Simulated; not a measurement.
**C₂H₉BSSi: single points with varied inputs**

How do the results and run time of C₂H₉BSSi respond when the settings are drawn wide?

Program: an electronic-structure code, Gaussian basis. Level of theory: the settings change from run to run. These are calculated values, not measurements.

## 1. The geometry

An earlier PBE0-D4 in a triple-zeta def2 set relaxation fixed the geometry.

SMILES `B[Si](C)(C)S`, 14 atoms, charge 0, spin multiplicity 1.

Atoms are counted from 1 here; the program's logs count them from 0.

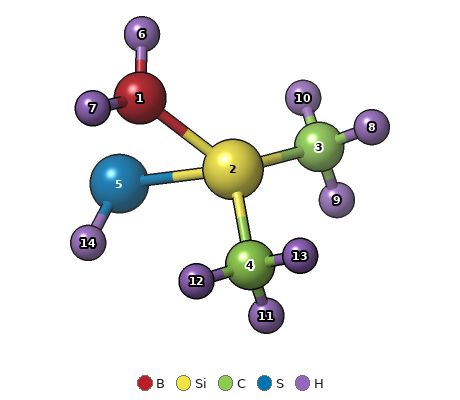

The geometry (boron red, silicon yellow, carbon green, sulfur blue, hydrogen purple); atoms are numbered from 1 in the order of the file.

Geometry (Å):

```tsv
atom	x (Å)	y (Å)	z (Å)
B1	-0.6493	1.7961	-0.5450
Si2	-0.0700	0.1013	0.2126
C3	1.4218	-0.0783	1.3193
C4	-0.9818	-1.5169	0.0103
S5	0.6549	0.7942	-1.8215
H6	-0.0491	2.7757	-0.2030
H7	-1.7162	1.9055	-1.0751
H8	1.0942	-0.2045	2.3558
H9	2.0289	-0.9451	1.0491
H10	2.0435	0.8177	1.2746
H11	-0.3146	-2.3312	-0.2809
H12	-1.7796	-1.4266	-0.7294
H13	-1.4448	-1.7896	0.9638
H14	-0.2509	0.0725	-2.5017
```

## 2. LC-wPBE/6-31G

Set apart from the defaults: the search for lower states set to off.

The input, in.yaml:

```yaml
crystal:
  periodic: [false, false, false]
  atoms:
    - {symbol: B, position_ang: [-0.649344, 1.796138, -0.544978]}
    - {symbol: Si, position_ang: [-0.069974, 0.101339, 0.212616]}
    - {symbol: C, position_ang: [1.421838, -0.078348, 1.319267]}
    - {symbol: C, position_ang: [-0.981782, -1.516852, 0.010259]}
    - {symbol: S, position_ang: [0.654888, 0.794241, -1.821459]}
    - {symbol: H, position_ang: [-0.049139, 2.775726, -0.203032]}
    - {symbol: H, position_ang: [-1.716200, 1.905483, -1.075105]}
    - {symbol: H, position_ang: [1.094177, -0.204468, 2.355816]}
    - {symbol: H, position_ang: [2.028885, -0.945134, 1.049107]}
    - {symbol: H, position_ang: [2.043514, 0.817652, 1.274572]}
    - {symbol: H, position_ang: [-0.314600, -2.331243, -0.280874]}
    - {symbol: H, position_ang: [-1.779611, -1.426573, -0.729351]}
    - {symbol: H, position_ang: [-1.444841, -1.789648, 0.963815]}
    - {symbol: H, position_ang: [-0.250910, 0.072486, -2.501654]}
basis:
  gaussian: {orbitals: 6-31G}
hamiltonian: {xc: {name: LC-wPBE}}
scf: {lower_state_search: off}
output: {forces: true}
```

Started as:

```bash
> dft run in.yaml --threads 4 --pin off --events-out ev --progress --plain --max-ram 10444MiB
```

What it wrote, shortened:

```text
Functional definition: LC-wPBE
  name "LC-wPBE"
  cite "Vydrov & Scuseria, J. Chem. Phys. 125, 234109 (2006) doi:10.1063/1.2409292"
  cite "Heyd & Scuseria, J. Chem. Phys. 120, 7274 (2004) doi:10.1063/1.1668634"
  cite "Ernzerhof & Perdew, J. Chem. Phys. 109, 3313 (1998) doi:10.1063/1.476928"
  cite "Perdew, Burke & Ernzerhof, Phys. Rev. Lett. 77, 3865 (1996) doi:10.1103/PhysRevLett.77.3865"
  parent pbe
[...]
948 factors; integrals over basis functions are off by at most 2.4e-4 eV
445 factors; integrals over basis functions are off by at most 1.2e-5 eV
[...]
mean field -21599.80773398 eV, -793.7782933482 hartree, gradient 3.7e-6 eV, S^2 0.000000; 0 other end points of the search recorded, 0 dependent functions left out
[...]
reference -21599.80773399 eV, -793.7782933484 hartree; 28, 28 occupied and 43, 43 virtual orbitals, 948 factors
Total energy: -21599.80773399 eV, -793.7782933484 hartree
Atom 0 at    -0.649344     1.796138    -0.544978 Å, force    -0.171390     0.556682     0.050686 eV/Å
Atom 1 at    -0.069974     0.101339     0.212616 Å, force    -0.246983     0.027957     0.972964 eV/Å
Atom 2 at     1.421838    -0.078348     1.319267 Å, force     0.280815    -0.038158     0.302743 eV/Å
Atom 3 at    -0.981782    -1.516852     0.010259 Å, force    -0.204918    -0.329001    -0.078534 eV/Å
Atom 4 at     0.654888     0.794241    -1.821459 Å, force     0.658513     0.129430    -0.825651 eV/Å
Atom 5 at    -0.049139     2.775726    -0.203032 Å, force    -0.160096    -0.061001     0.055392 eV/Å
Atom 6 at    -1.716200     1.905483    -1.075105 Å, force     0.049401    -0.023585     0.077659 eV/Å
Atom 7 at     1.094177    -0.204468     2.355816 Å, force     0.028045    -0.000028     0.018518 eV/Å
Atom 8 at     2.028885    -0.945134     1.049107 Å, force     0.014618     0.011974    -0.017460 eV/Å
Atom 9 at     2.043514     0.817652     1.274572 Å, force     0.025018    -0.012274     0.003102 eV/Å
Atom 10 at    -0.314600    -2.331243    -0.280874 Å, force     0.000823    -0.009906    -0.010551 eV/Å
Atom 11 at    -1.779611    -1.426573    -0.729351 Å, force    -0.032593    -0.043912    -0.006161 eV/Å
Atom 12 at    -1.444841    -1.789648     0.963815 Å, force    -0.012885    -0.012133    -0.011245 eV/Å
Atom 13 at    -0.250910     0.072486    -2.501654 Å, force    -0.228368    -0.196046    -0.531463 eV/Å
Dipole moment:    -0.079162    -0.670721     0.234783 e Å
Checks for a lower state left out: stability, starts, cluster_reference, orbital_swaps, neighbouring_geometries, increment
```

Run time: 1.4 s. Hardware: 4 threads of Arm Neoverse V1, shared host.

Largest force 1.064 eV/Å, dipole 3.43 D.

## 3. RPA/cc-pVTZ

Options: atoms shaken by 0.08 Å, density fitting with def2-universal-jkfit, correlated electrons set to outside_noble_gas, high accuracy.

The input, in.yaml:

```yaml
crystal:
  periodic: [false, false, false]
  atoms:
    - {symbol: B, position_ang: [-0.587312, 1.620848, -0.523193]}
    - {symbol: Si, position_ang: [-0.002137, 0.004943, 0.217315]}
    - {symbol: C, position_ang: [1.494126, 0.042445, 1.358495]}
    - {symbol: C, position_ang: [-0.967976, -1.524773, -0.011799]}
    - {symbol: S, position_ang: [0.642808, 0.743557, -1.764511]}
    - {symbol: H, position_ang: [-0.063476, 2.684731, -0.127998]}
    - {symbol: H, position_ang: [-1.772812, 1.920709, -1.002298]}
    - {symbol: H, position_ang: [0.983032, -0.133851, 2.370690]}
    - {symbol: H, position_ang: [2.089715, -0.930659, 1.105663]}
    - {symbol: H, position_ang: [2.053648, 0.870500, 1.414309]}
    - {symbol: H, position_ang: [-0.130657, -2.364709, -0.175073]}
    - {symbol: H, position_ang: [-1.807016, -1.457305, -0.761889]}
    - {symbol: H, position_ang: [-1.433912, -1.691255, 0.994252]}
    - {symbol: H, position_ang: [-0.358693, 0.089597, -2.510513]}
basis:
  gaussian: {orbitals: cc-pVTZ, fitting: {mean_field: def2-universal-jkfit}}
hamiltonian: {xc: {name: HF}}
correlation: {method: rpa, electrons: outside_noble_gas}
accuracy: high
```

Launched as before.

What it wrote:

```text
Functional definition: HF
  name "HF"
  cite "Fock, Z. Phys. 61, 126 (1930) doi:10.1007/BF01340294"
  parent pbe
  exchange = exact_x
  correlation = 0
643 factors; integrals over basis functions are off by at most 1.1e0 eV
mean field evaluation 1: about -21551.7876 eV, gradient 3.4e1 eV
mean field evaluation 2: about -21554.9238 eV, gradient 1.2e1 eV
mean field evaluation 4: about -21555.4346 eV, gradient 6.6e-1 eV
mean field -21555.43698335 eV, -792.1476983382 hartree, gradient 2.9e-8 eV, S^2 0.000000; 0 other end points of the search recorded, 0 dependent functions left out
13 core orbitals not correlated: weight in the atoms' cores, before any rotation towards them, 1.000 or more for the frozen orbitals, at most 0.000 for the correlated occupied ones
reference -21555.43698335 eV, -792.1476983382 hartree; 15, 15 occupied and 256, 256 virtual orbitals, 643 factors
Total energy: -21581.92687775 eV, -793.1211840018 hartree
```

It took 2.2 s on 4 threads of Arm Neoverse V1, shared host; peak memory 0.45 GiB.

## 4. HF/def2-TZVP

This run has multiplicity 3.

The input, in.yaml:

```yaml
crystal:
  periodic: [false, false, false]
  atoms:
    - {symbol: B, position_ang: [-0.649344, 1.796138, -0.544978]}
    - {symbol: Si, position_ang: [-0.069974, 0.101339, 0.212616]}
    - {symbol: C, position_ang: [1.421838, -0.078348, 1.319267]}
    - {symbol: C, position_ang: [-0.981782, -1.516852, 0.010259]}
    - {symbol: S, position_ang: [0.654888, 0.794241, -1.821459]}
    - {symbol: H, position_ang: [-0.049139, 2.775726, -0.203032]}
    - {symbol: H, position_ang: [-1.716200, 1.905483, -1.075105]}
    - {symbol: H, position_ang: [1.094177, -0.204468, 2.355816]}
    - {symbol: H, position_ang: [2.028885, -0.945134, 1.049107]}
    - {symbol: H, position_ang: [2.043514, 0.817652, 1.274572]}
    - {symbol: H, position_ang: [-0.314600, -2.331243, -0.280874]}
    - {symbol: H, position_ang: [-1.779611, -1.426573, -0.729351]}
    - {symbol: H, position_ang: [-1.444841, -1.789648, 0.963815]}
    - {symbol: H, position_ang: [-0.250910, 0.072486, -2.501654]}
basis:
  gaussian: {orbitals: def2-TZVP}
magnetization: {spin_polarized: true, initial_magnetization: 2}
hamiltonian: {xc: {name: HF}}
```

The command is unchanged.

What it wrote:

```text
Functional definition: HF
  name "HF"
  cite "Fock, Z. Phys. 61, 126 (1930) doi:10.1007/BF01340294"
  parent pbe
  exchange = exact_x
  correlation = 0
1717 factors; their error is unknown
mean field evaluation 1: about -21546.2693 eV, gradient 2.7e1 eV
mean field evaluation 2: about -21550.5562 eV, gradient 1.2e1 eV
mean field evaluation 4: about -21551.8588 eV, gradient 1.5e0 eV
mean field evaluation 8: about -21551.9632 eV, gradient 2.1e-1 eV
mean field evaluation 16: about -21552.2446 eV, gradient 2.0e-5 eV
mean field evaluation 32: about -21550.5849 eV, gradient 1.5e0 eV
mean field evaluation 64: about -21551.9632 eV, gradient 2.1e-1 eV
mean field -21552.24459749 eV, -792.0303803218 hartree, gradient 2.0e-5 eV, S^2 2.024624; 0 other end points of the search recorded, 0 dependent functions left out
reference -21552.24459749 eV, -792.0303803218 hartree; 29, 27 occupied and 192, 194 virtual orbitals, 1717 factors
Total energy: -21552.24459749 eV, -792.0303803218 hartree
```

It took 8.5 s on 4 threads of Arm Neoverse V1, shared host; peak memory 0.77 GiB.

⟨S²⟩ 2.025.

## 5. r2SCAN0/6-31++G**

Set apart from the defaults: atoms shaken by 0.08 Å, high accuracy, the search for lower states set to light.

The input, in.yaml:

```yaml
crystal:
  periodic: [false, false, false]
  atoms:
    - {symbol: B, position_ang: [-0.728956, 1.857902, -0.486774]}
    - {symbol: Si, position_ang: [-0.066940, 0.208346, 0.266043]}
    - {symbol: C, position_ang: [1.388163, -0.045797, 1.413775]}
    - {symbol: C, position_ang: [-1.127262, -1.662804, -0.058944]}
    - {symbol: S, position_ang: [0.566210, 0.682944, -1.890112]}
    - {symbol: H, position_ang: [-0.093337, 2.864263, -0.212113]}
    - {symbol: H, position_ang: [-1.678361, 1.887140, -1.148178]}
    - {symbol: H, position_ang: [0.976963, -0.206748, 2.335703]}
    - {symbol: H, position_ang: [2.051862, -1.051871, 1.121615]}
    - {symbol: H, position_ang: [2.145350, 0.738487, 1.267410]}
    - {symbol: H, position_ang: [-0.247570, -2.267311, -0.239902]}
    - {symbol: H, position_ang: [-1.797808, -1.432850, -0.689313]}
    - {symbol: H, position_ang: [-1.563649, -1.736098, 0.880270]}
    - {symbol: H, position_ang: [-0.134843, 0.085517, -2.483414]}
basis:
  gaussian: {orbitals: "6-31++G**"}
hamiltonian: {xc: {name: r2SCAN0}}
accuracy: high
scf: {lower_state_search: light}
```

Launched as before.

What it wrote, shortened:

```text
Functional definition: r2SCAN0
  name "r2SCAN0"
  cite "Bursch, Neugebauer, Ehlert & Grimme, J. Chem. Phys. 156, 134105 (2022) doi:10.1063/5.0086040"
  cite "Furness, Kaplan, Ning, Perdew & Sun, J. Phys. Chem. Lett. 11, 8208 (2020) doi:10.1021/acs.jpclett.0c02405"
  cite "Furness, Kaplan, Ning, Perdew & Sun, J. Phys. Chem. Lett. 11, 9248 (2020) doi:10.1021/acs.jpclett.0c03077"
  parent r2scan
[...]
3412 factors; integrals over basis functions are off by at most 3.9e-9 eV
[...]
mean field -21603.33042901 eV, -793.9077500028 hartree, gradient 3.9e-8 eV, S^2 0.000000; 0 other end points of the search recorded, 0 dependent functions left out
reference -21603.33043127 eV, -793.9077500858 hartree; 28, 28 occupied and 129, 129 virtual orbitals, 3412 factors
Total energy: -21603.33043127 eV, -793.9077500858 hartree
```

Wall time 14 s (4 threads of Arm Neoverse V1, shared host); peak memory 0.95 GiB.

## 6. wPBEh/6-31++G**

Set apart from the defaults: unrestricted orbitals, a point charge of -1.00 e beside it.

The input, in.yaml:

```yaml
crystal:
  periodic: [false, false, false]
  atoms:
    - {symbol: B, position_ang: [-0.649344, 1.796138, -0.544978]}
    - {symbol: Si, position_ang: [-0.069974, 0.101339, 0.212616]}
    - {symbol: C, position_ang: [1.421838, -0.078348, 1.319267]}
    - {symbol: C, position_ang: [-0.981782, -1.516852, 0.010259]}
    - {symbol: S, position_ang: [0.654888, 0.794241, -1.821459]}
    - {symbol: H, position_ang: [-0.049139, 2.775726, -0.203032]}
    - {symbol: H, position_ang: [-1.716200, 1.905483, -1.075105]}
    - {symbol: H, position_ang: [1.094177, -0.204468, 2.355816]}
    - {symbol: H, position_ang: [2.028885, -0.945134, 1.049107]}
    - {symbol: H, position_ang: [2.043514, 0.817652, 1.274572]}
    - {symbol: H, position_ang: [-0.314600, -2.331243, -0.280874]}
    - {symbol: H, position_ang: [-1.779611, -1.426573, -0.729351]}
    - {symbol: H, position_ang: [-1.444841, -1.789648, 0.963815]}
    - {symbol: H, position_ang: [-0.250910, 0.072486, -2.501654]}
basis:
  gaussian: {orbitals: "6-31++G**", point_charges: [{charge: -1.00, position_ang: [5.734, 0.752, -0.463]}]}
magnetization: {spin_polarized: true, initial_magnetization: 0}
hamiltonian: {xc: {name: wPBEh}}
```

Same command.

What it wrote, shortened:

```text
Functional definition: wPBEh
  name "wPBEh"
  cite "Heyd, Scuseria & Ernzerhof, J. Chem. Phys. 118, 8207 (2003) doi:10.1063/1.1564060"
  cite "Krukau, Vydrov, Izmaylov & Scuseria, J. Chem. Phys. 125, 224106 (2006) doi:10.1063/1.2404663"
  cite "Heyd & Scuseria, J. Chem. Phys. 120, 7274 (2004) doi:10.1063/1.1668634"
  cite "Ernzerhof & Perdew, J. Chem. Phys. 109, 3313 (1998) doi:10.1063/1.476928"
  cite "Perdew, Burke & Ernzerhof, Phys. Rev. Lett. 77, 3865 (1996) doi:10.1103/PhysRevLett.77.3865"
  parent pbe
[...]
1659 factors; their error is unknown
175 factors; integrals over basis functions are off by at most 9.9e-7 eV
[...]
mean field -21600.69930133 eV, -793.8110578439 hartree, gradient 3.4e-5 eV, S^2 0.000000; 0 other end points of the search recorded, 0 dependent functions left out
reference -21600.69941021 eV, -793.8110618454 hartree; 28, 28 occupied and 129, 129 virtual orbitals, 1659 factors
Total energy: -21600.69941021 eV, -793.8110618454 hartree
```

It took 5.5 s on 4 threads of Arm Neoverse V1, shared host; peak memory 0.65 GiB.

⟨S²⟩ 0.000.

(Continued in part 2 of 2.)
